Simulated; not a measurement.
# Spin waves in CoPd₃

CoPd₃ in the cubic space group Pm3̄m, with a = 3.850 Å. Magnons computed with PBEsol, from exchange couplings between the atomic moments.

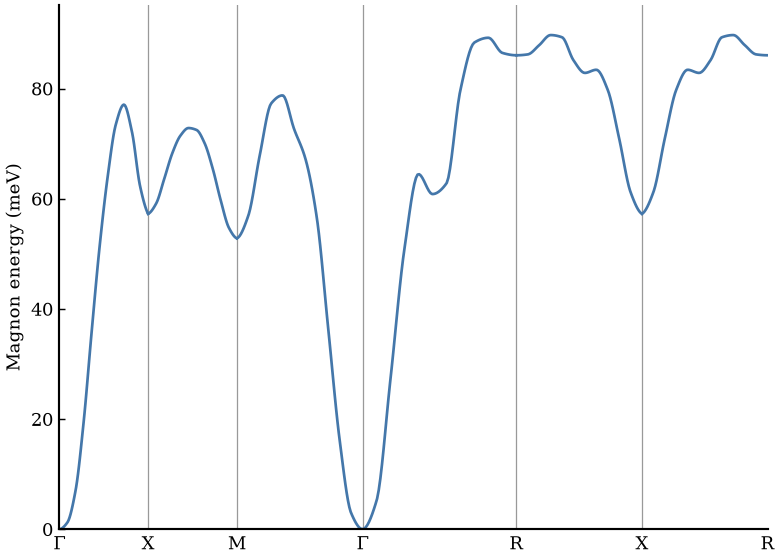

The order computed is ferromagnetic, with moments of 2.09 μB on Co and 0.33 μB on Pd. It is the lowest of the few orders that were tried for this material, which needn't be the order found in nature. The energies reach up to 89.7 meV, between R and X, about 27 % of the way from R. From Γ towards X the energy starts as the square of the wavevector, as it should in a ferromagnet. The calculation is adiabatic: no gap from magnetic anisotropy, and no damping, which in a metal can wash out the upper branches.

The structure is taken as given: this run doesn't tell whether it is the form that the compound takes at room conditions.

Run time: 4.3 min on 4 threads of Arm Neoverse V1, shared host (SCF, exchange couplings and bands, from a saved state, PBEsol, spin-polarised, CoPd3, 4 atoms, k-mesh 10×10×10, cutoff 420 eV). The earlier runs whose files it reads are not counted.
